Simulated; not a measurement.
**Run report: CH5SSn, molecular dynamics**

- system: CH5SSn, multiplicity 2
- method: UKS PBE-d4/def2-SVP

The geometry comes from this level: PBE0-D4/def2-TZVP.

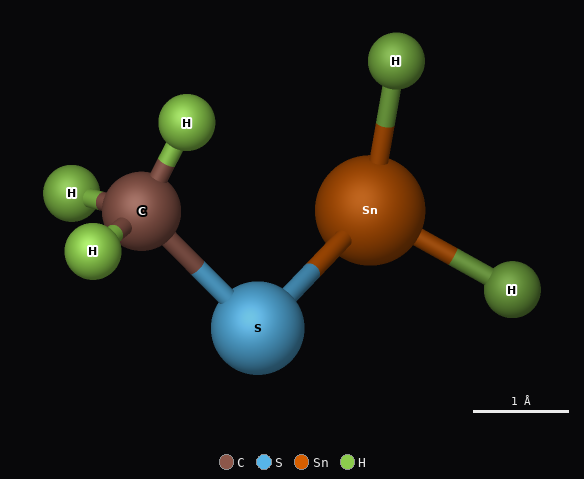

*The structure as given in the input (ball-and-stick view, seen at a tilt). Sticks mark near contacts.*

Bond lengths as drawn: C–H 1.09 Å, C–S 1.81 Å, H–Sn 1.72 to 1.73 Å and S–Sn 2.40 Å.

## Input
```yaml
crystal:
  periodic: [false, false, false]
  atoms:
    - {symbol: C, position_ang: [-0.678899, 1.155494, -0.442602]}
    - {symbol: S, position_ang: [-0.981253, -0.130389, 0.801592]}
    - {symbol: Sn, position_ang: [0.670733, -1.758718, 0.178994]}
    - {symbol: H, position_ang: [-0.974033, 0.820151, -1.436370]}
    - {symbol: H, position_ang: [0.366112, 1.464795, -0.450158]}
    - {symbol: H, position_ang: [-1.296840, 2.009761, -0.165405]}
    - {symbol: H, position_ang: [2.127326, -0.872502, -0.120933]}
    - {symbol: H, position_ang: [0.858954, -2.745592, 1.579082]}
basis:
  gaussian: {orbitals: def2-SVP}
magnetization: {spin_polarized: true, initial_magnetization: 1}
hamiltonian: {xc: {name: PBE}, dispersion: d4}
md: {timestep: 2 fs, n_steps: 20, ensemble: nvt_nose_hoover, temperature: 500, initial_velocities: maxwell_boltzmann, seed: 591}
```

Hardware: 4 threads of Arm Neoverse V2, 23 GiB of memory available, shared host.

Launched with:
```bash
dft run in.yaml --threads 4 --pin off --events-out ev --progress --plain --max-ram 10444MiB
```

## The program's output
```
Functional definition: PBE
  name "PBE"
  cite "Perdew, Burke & Ernzerhof, Phys. Rev. Lett. 77, 3865 (1996) doi:10.1103/PhysRevLett.77.3865"
  parent pbe
  parameter kappa = 0.804
  parameter beta = 0.06672455060314922
  exchange = pbe_x(kappa = kappa, mu = beta*pi^2/3)
  correlation = pbe_c(beta = beta)
944 factors; their error is unknown
mean field evaluation 1: about -17768.6059 eV, gradient 3.2e1 eV
mean field evaluation 2: about -17757.7816 eV, gradient 5.0e1 eV
mean field evaluation 4: about -17773.6981 eV, gradient 6.1e0 eV
mean field evaluation 8: about -17773.9288 eV, gradient 1.2e-1 eV
mean field evaluation 16: about -17773.9289 eV, gradient 2.5e-5 eV
mean field -17773.92885584 eV, -653.1798378505 hartree, gradient 6.9e-6 eV, S^2 0.751451; 1 other end points of the search recorded, 0 dependent functions left out
the calculation of the forces begins
reference -17773.92889385 eV, -653.1798392474 hartree; 25, 24 occupied and 58, 59 virtual orbitals, 944 factors
md step     0: t =     0.00 fs  T =   500.0 K  F+E_penalty+E_count = -17774.10551583 eV  E_kin = 0.387780 eV  conserved = -17773.71773584 eV  (40 SCF iters)
these checks for a lower state are left out or cut short: starts, cluster_reference, orbital_swaps, neighbouring_geometries, increment
944 factors; their error is unknown
mean field -17773.83405970 eV, -653.1763541567 hartree, gradient 2.3e-5 eV, S^2 0.751464; 0 other end points of the search recorded, 0 dependent functions left out
[... from here on the field's lines of each further geometry are left out, up to the last ...]
md step     1: t =     2.00 fs  T =   420.2 K  F+E_penalty+E_count = -17774.01019586 eV  E_kin = 0.325926 eV  conserved = -17773.68427541 eV  (30 SCF iters, 5 dispersion substeps)
md step     2: t =     4.00 fs  T =   374.9 K  F+E_penalty+E_count = -17773.97696231 eV  E_kin = 0.290776 eV  conserved = -17773.68623331 eV  (31 SCF iters, 5 dispersion substeps)
md step     3: t =     6.00 fs  T =   406.1 K  F+E_penalty+E_count = -17774.02066402 eV  E_kin = 0.314983 eV  conserved = -17773.70582607 eV  (30 SCF iters, 5 dispersion substeps)
md step     4: t =     8.00 fs  T =   302.5 K  F+E_penalty+E_count = -17773.90871924 eV  E_kin = 0.234645 eV  conserved = -17773.67435328 eV  (30 SCF iters, 5 dispersion substeps)
md step     5: t =    10.00 fs  T =   331.4 K  F+E_penalty+E_count = -17773.96900379 eV  E_kin = 0.257008 eV  conserved = -17773.71247009 eV  (31 SCF iters, 5 dispersion substeps)
md step     6: t =    12.00 fs  T =   269.8 K  F+E_penalty+E_count = -17773.89747649 eV  E_kin = 0.209281 eV  conserved = -17773.68891986 eV  (31 SCF iters, 5 dispersion substeps)
md step     7: t =    14.00 fs  T =   216.3 K  F+E_penalty+E_count = -17773.85699051 eV  E_kin = 0.167791 eV  conserved = -17773.69019460 eV  (32 SCF iters, 5 dispersion substeps)
md step     8: t =    16.00 fs  T =   244.6 K  F+E_penalty+E_count = -17773.88937239 eV  E_kin = 0.189698 eV  conserved = -17773.70100898 eV  (30 SCF iters, 5 dispersion substeps)
md step     9: t =    18.00 fs  T =   192.0 K  F+E_penalty+E_count = -17773.83517540 eV  E_kin = 0.148907 eV  conserved = -17773.68799442 eV  (31 SCF iters, 5 dispersion substeps)
md step    10: t =    20.00 fs  T =   216.2 K  F+E_penalty+E_count = -17773.87341416 eV  E_kin = 0.167674 eV  conserved = -17773.70791204 eV  (31 SCF iters, 5 dispersion substeps)
md step    11: t =    22.00 fs  T =   204.7 K  F+E_penalty+E_count = -17773.84425794 eV  E_kin = 0.158732 eV  conserved = -17773.68823297 eV  (30 SCF iters, 5 dispersion substeps)
md step    12: t =    24.00 fs  T =   223.0 K  F+E_penalty+E_count = -17773.86564812 eV  E_kin = 0.172980 eV  conserved = -17773.69599974 eV  (33 SCF iters, 5 dispersion substeps)
md step    13: t =    26.00 fs  T =   285.4 K  F+E_penalty+E_count = -17773.91737665 eV  E_kin = 0.221329 eV  conserved = -17773.70021366 eV  (31 SCF iters, 5 dispersion substeps)
md step    14: t =    28.00 fs  T =   269.6 K  F+E_penalty+E_count = -17773.89755951 eV  E_kin = 0.209086 eV  conserved = -17773.69362893 eV  (31 SCF iters, 5 dispersion substeps)
md step    15: t =    30.00 fs  T =   299.2 K  F+E_penalty+E_count = -17773.92939428 eV  E_kin = 0.232028 eV  conserved = -17773.70362135 eV  (32 SCF iters, 5 dispersion substeps)
md step    16: t =    32.00 fs  T =   294.6 K  F+E_penalty+E_count = -17773.90987122 eV  E_kin = 0.228505 eV  conserved = -17773.68885103 eV  (31 SCF iters, 5 dispersion substeps)
md step    17: t =    34.00 fs  T =   324.3 K  F+E_penalty+E_count = -17773.94104779 eV  E_kin = 0.251535 eV  conserved = -17773.69836610 eV  (32 SCF iters, 5 dispersion substeps)
md step    18: t =    36.00 fs  T =   385.8 K  F+E_penalty+E_count = -17773.98700086 eV  E_kin = 0.299204 eV  conserved = -17773.69830596 eV  (32 SCF iters, 5 dispersion substeps)
md step    19: t =    38.00 fs  T =   378.7 K  F+E_penalty+E_count = -17773.97864204 eV  E_kin = 0.293707 eV  conserved = -17773.69729495 eV  (32 SCF iters, 5 dispersion substeps)
the calculation of the forces begins
reference -17773.80936175 eV, -653.1754465236 hartree; 25, 24 occupied and 58, 59 virtual orbitals, 944 factors
944 factors; their error is unknown
mean field -17773.80932398 eV, -653.1754451357 hartree, gradient 1.0e-5 eV, S^2 0.752030; 2 other end points of the search recorded, 0 dependent functions left out
the calculation of the forces begins
reference -17773.80936175 eV, -653.1754465236 hartree; 25, 24 occupied and 58, 59 virtual orbitals, 944 factors
md step    20: t =    40.00 fs  T =   381.3 K  F+E_penalty+E_count = -17773.98065121 eV  E_kin = 0.295749 eV  conserved = -17773.69917252 eV  (43 SCF iters, 5 dispersion substeps)
```

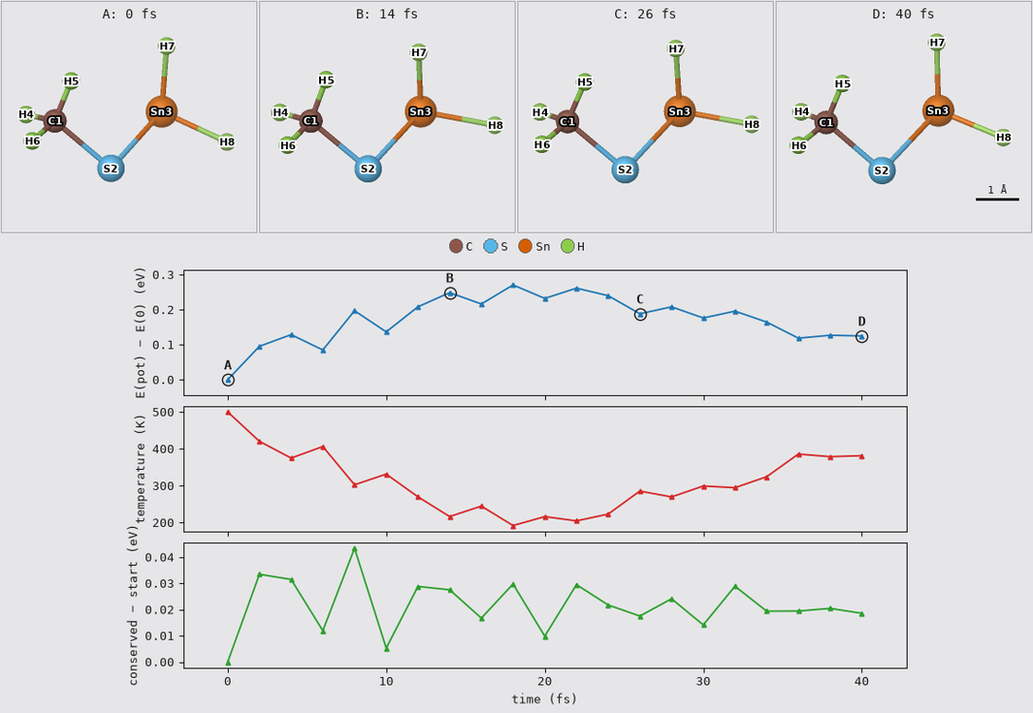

*Frames of the molecular dynamics (ball-and-stick, seen at a tilt) above the curves, on which the letters mark them.*

The trajectory kept here has 21 frames over 40 fs. The temperature starts at 500 K, ranges from 192 to 500 K and averages 297 K over the second half. The potential energy ends 0.125 eV above its first value. The conserved quantity stays within 0.043 eV. After an unweighted best fit of the last frame on the first, the root-mean-square displacement is 0.14 Å.

```
Total energy: -17773.98068898 eV, -653.1817426832 hartree
Atom 0 at    -0.746413     1.278610    -0.421281 Å, force    -0.404191     0.818569     1.442874 eV/Å
Atom 1 at    -1.076215    -0.011510     0.818931 Å, force     0.717534    -0.863272    -0.154273 eV/Å
Atom 2 at     0.703976    -1.808731     0.172093 Å, force    -0.839361     1.010670    -0.356132 eV/Å
Atom 3 at    -0.903177     0.928948    -1.404455 Å, force    -0.396425    -0.773346    -1.817461 eV/Å
Atom 4 at     0.282549     1.646184    -0.368887 Å, force     0.333852     0.351389     0.203227 eV/Å
Atom 5 at    -1.495841     2.096720    -0.246535 Å, force     0.483910    -0.224884     0.018856 eV/Å
Atom 6 at     2.131582    -0.866000    -0.274244 Å, force    -0.045015     0.003059     0.034187 eV/Å
Atom 7 at     0.976258    -2.487386     1.707579 Å, force     0.149697    -0.322185     0.628721 eV/Å
Dipole moment:     0.129818     0.054209    -0.268395 e Å
```

## Trajectory as extended XYZ (Å, eV, eV/Å), 12 of the 21 frames kept, from step=0 to step=20
```
8
Properties=species:S:1:pos:R:3:forces:R:3 step=0 time_fs=0.0 energy=-17774.10552 temperature=500.0
C    -0.6789    1.1555   -0.4426   -0.0095  -0.1621   0.1747
S    -0.9813   -0.1304    0.8016   -0.4903   0.1201   0.4870
Sn    0.6707   -1.7587    0.1790    0.0967  -0.5123  -0.4830
H    -0.9740    0.8202   -1.4364   -0.1583  -0.1560  -0.5599
H     0.3661    1.4648   -0.4502    0.5644   0.1979  -0.0423
H    -1.2968    2.0098   -0.1654   -0.3257   0.4582   0.1281
H     2.1273   -0.8725   -0.1209    0.2838   0.1936  -0.0114
H     0.8590   -2.7456    1.5791    0.0389  -0.1395   0.3068
8
Properties=species:S:1:pos:R:3:forces:R:3 step=2 time_fs=4.0 energy=-17773.97696 temperature=374.9
C    -0.6869    1.1724   -0.4403    0.1396   0.0172  -1.8936
S    -0.9870   -0.1178    0.8002   -0.4095   0.1443   0.4502
Sn    0.6722   -1.7655    0.1808    0.6988   0.4484  -1.0309
H    -1.0106    0.8166   -1.5248    0.6464   0.6576   1.7963
H     0.3720    1.5710   -0.4494   -0.5129  -0.5284  -0.0902
H    -1.3109    2.0464   -0.1720   -0.2347  -0.0986   0.0320
H     2.1304   -0.7314   -0.1004   -0.3548  -0.3286   0.0779
H     1.0015   -2.8299    1.4623    0.0271  -0.3120   0.6584
8
Properties=species:S:1:pos:R:3:forces:R:3 step=4 time_fs=8.0 energy=-17773.90872 temperature=302.5
C    -0.6932    1.1901   -0.4568   -0.1134   1.8985   2.8029
S    -0.9947   -0.1046    0.8009   -0.3454   0.1441   0.3068
Sn    0.6746   -1.7718    0.1813    0.9419   0.1511  -0.4234
H    -0.9706    0.8890   -1.4070   -0.7182  -0.9425  -2.6209
H     0.3239    1.6087   -0.4604    0.4048  -0.2087   0.0550
H    -1.3615    2.0753   -0.1716    0.4494  -0.9054  -0.1791
H     2.0856   -0.6367   -0.0693   -0.3873  -0.4858   0.0517
H     1.1450   -2.9520    1.4349   -0.2318   0.3487   0.0069
8
Properties=species:S:1:pos:R:3:forces:R:3 step=5 time_fs=10.0 energy=-17773.96900 temperature=331.4
C    -0.6972    1.2073   -0.4561   -0.2929  -0.0661   0.9061
S    -0.9992   -0.0977    0.8019   -0.3029   0.1174   0.2448
Sn    0.6763   -1.7748    0.1813    0.8227  -0.1062  -0.1648
H    -0.9751    0.8903   -1.4445   -0.2565  -0.4581  -1.0363
H     0.3092    1.6097   -0.4642    0.8934   0.0517   0.0921
H    -1.3609    2.0354   -0.1826   -0.3279   0.2444   0.1712
H     2.0398   -0.6168   -0.0502   -0.1818  -0.3800  -0.0025
H     1.2063   -2.9999    1.4281   -0.3540   0.5969  -0.2105
8
Properties=species:S:1:pos:R:3:forces:R:3 step=7 time_fs=14.0 energy=-17773.85699 temperature=216.3
C    -0.7058    1.2354   -0.4542    0.1490  -1.0272  -1.6841
S    -1.0092   -0.0836    0.8046   -0.2153   0.0228   0.1099
Sn    0.6802   -1.7811    0.1812    0.1541  -0.4537  -0.0143
H    -0.9886    0.8721   -1.5474    0.4894   0.5688   1.8354
H     0.3573    1.6136   -0.4616   -0.6218  -0.1736   0.0954
H    -1.4229    2.0211   -0.1755    0.0052   0.3120   0.0122
H     1.9390   -0.6123   -0.0149    0.4650   0.1115  -0.1466
H     1.2857   -3.0234    1.3877   -0.4255   0.6394  -0.2079
8
Properties=species:S:1:pos:R:3:forces:R:3 step=9 time_fs=18.0 energy=-17773.83518 temperature=192.0
C    -0.7134    1.2518   -0.4685   -0.3585   0.8569   2.6644
S    -1.0203   -0.0693    0.8079   -0.1161  -0.1252  -0.0240
Sn    0.6845   -1.7879    0.1810   -0.3418   0.2256  -0.4945
H    -0.9447    0.9176   -1.4341   -0.5773  -0.8046  -2.0586
H     0.3378    1.5997   -0.4439   -0.1111   0.2309   0.1409
H    -1.4825    2.0530   -0.1661    1.1039  -0.6429  -0.3967
H     1.9040   -0.5947   -0.0012    0.5848   0.2079  -0.2038
H     1.3030   -2.9551    1.3210   -0.1838   0.0513   0.3724
8
Properties=species:S:1:pos:R:3:forces:R:3 step=11 time_fs=22.0 energy=-17773.84426 temperature=204.7
C    -0.7254    1.2724   -0.4604    0.6108  -2.5961  -1.0466
S    -1.0320   -0.0556    0.8111    0.0036  -0.2160  -0.0615
Sn    0.6883   -1.7943    0.1802   -0.2244   1.4641  -1.0731
H    -0.9557    0.8848   -1.5117    0.2084   0.4018   0.9769
H     0.3073    1.6187   -0.4064    0.4695   0.2697  -0.0111
H    -1.4157    2.0258   -0.2017   -1.1868   1.5023   0.3993
H     1.9509   -0.5522   -0.0173    0.0135  -0.3176  -0.1287
H     1.2935   -2.8797    1.3126    0.1054  -0.5082   0.9449
8
Properties=species:S:1:pos:R:3:forces:R:3 step=13 time_fs=26.0 energy=-17773.91738 temperature=285.4
C    -0.7330    1.2699   -0.4576   -0.0764   0.6245   0.0269
S    -1.0437   -0.0429    0.8140    0.1040  -0.2425  -0.1303
Sn    0.6919   -1.7990    0.1781    0.2166   1.1376  -0.3731
H    -0.9513    0.8882   -1.5058    0.2020   0.3848   0.8114
H     0.3253    1.6710   -0.3711   -0.7178  -0.3621  -0.2201
H    -1.4498    2.1406   -0.2059    0.7301  -1.0929  -0.3261
H     2.0035   -0.5544   -0.0532   -0.2752  -0.5234  -0.0547
H     1.2928   -2.8681    1.4340   -0.1833   0.0739   0.2660
8
Properties=species:S:1:pos:R:3:forces:R:3 step=15 time_fs=30.0 energy=-17773.92939 temperature=299.2
C    -0.7401    1.2726   -0.4514   -0.0882   0.5149   1.8486
S    -1.0549   -0.0313    0.8163    0.2428  -0.3568  -0.1593
Sn    0.6957   -1.8023    0.1755    0.0787   0.4015   0.5040
H    -0.9277    0.9282   -1.4326   -0.3119  -0.6578  -1.7036
H     0.2646    1.6799   -0.3649    0.7606   0.0296  -0.0356
H    -1.4103    2.1335   -0.2450   -0.2140  -0.2468   0.0984
H     2.0190   -0.6322   -0.0985   -0.0653  -0.2410  -0.0629
H     1.2656   -2.8475    1.5973   -0.4028   0.5564  -0.4894
8
Properties=species:S:1:pos:R:3:forces:R:3 step=16 time_fs=32.0 energy=-17773.90987 temperature=294.6
C    -0.7441    1.2784   -0.4385    0.6260  -1.9696  -1.0502
S    -1.0602   -0.0261    0.8172    0.3272  -0.4273  -0.1466
Sn    0.6977   -1.8037    0.1743   -0.2438   0.1460   0.7455
H    -0.9337    0.9124   -1.4918    0.1451   0.1621   0.6695
H     0.2587    1.6802   -0.3662    0.9425   0.0792  -0.0013
H    -1.3841    2.0951   -0.2664   -1.5720   1.4247   0.5159
H     2.0200   -0.6888   -0.1246    0.1668   0.0035  -0.0998
H     1.2300   -2.8083    1.6570   -0.3919   0.5813  -0.6330
8
Properties=species:S:1:pos:R:3:forces:R:3 step=18 time_fs=36.0 energy=-17773.98700 temperature=385.8
C    -0.7459    1.2741   -0.4254    0.0223   0.9573  -0.9848
S    -1.0694   -0.0173    0.8184    0.5177  -0.6458  -0.1481
Sn    0.7014   -1.8064    0.1728   -0.8448   0.2049   0.6482
H    -0.9237    0.9117   -1.4973    0.1270   0.2416   0.9993
H     0.3161    1.6796   -0.3698   -0.8266  -0.2924   0.0157
H    -1.4794    2.1474   -0.2582    0.7785  -0.9887  -0.0366
H     2.0487   -0.7942   -0.1899    0.4030   0.2629  -0.1374
H     1.1164   -2.6666    1.7053   -0.1770   0.2602  -0.3562
8
Properties=species:S:1:pos:R:3:forces:R:3 step=20 time_fs=40.0 energy=-17773.98065 temperature=381.3
C    -0.7464    1.2786   -0.4213   -0.4042   0.8186   1.4429
S    -1.0762   -0.0115    0.8189    0.7175  -0.8633  -0.1543
Sn    0.7040   -1.8087    0.1721   -0.8394   1.0107  -0.3561
H    -0.9032    0.9289   -1.4045   -0.3964  -0.7733  -1.8175
H     0.2825    1.6462   -0.3689    0.3339   0.3514   0.2032
H    -1.4958    2.0967   -0.2465    0.4839  -0.2249   0.0189
H     2.1316   -0.8660   -0.2742   -0.0450   0.0031   0.0342
H     0.9763   -2.4874    1.7076    0.1497  -0.3222   0.6287
```

## Key numbers

| quantity | value |
| --- | --- |
| outcome | finished |
| mean temperature over the second half | 297 K |
| trajectory | 20 steps, 40 fs |
| ensemble | nvt_nose_hoover |
| temperature in the input | 500 K |
| time step | 2 fs |
| potential energy (last step) | −17773.9807 eV |
| mean-field energy (last step) | −17773.8094 eV |
| dispersion energy (last step) | −0.1713 eV |
| ⟨S²⟩ (last step) | 0.752 |
| SCF solution under orbital rotations (last step) | stable |
| largest force (length of the vector) (last step) | 2.015 eV/Å |
| dipole moment (last step) | 1.46 D |
| wall time | 20 s (CPU time 75 s) |
| peak memory | 0.37 GiB |

## Notes

So short a trajectory is not equilibrated. The temperature stays far from the 500 K of the thermostat over the second half: the run isn't equilibrated.
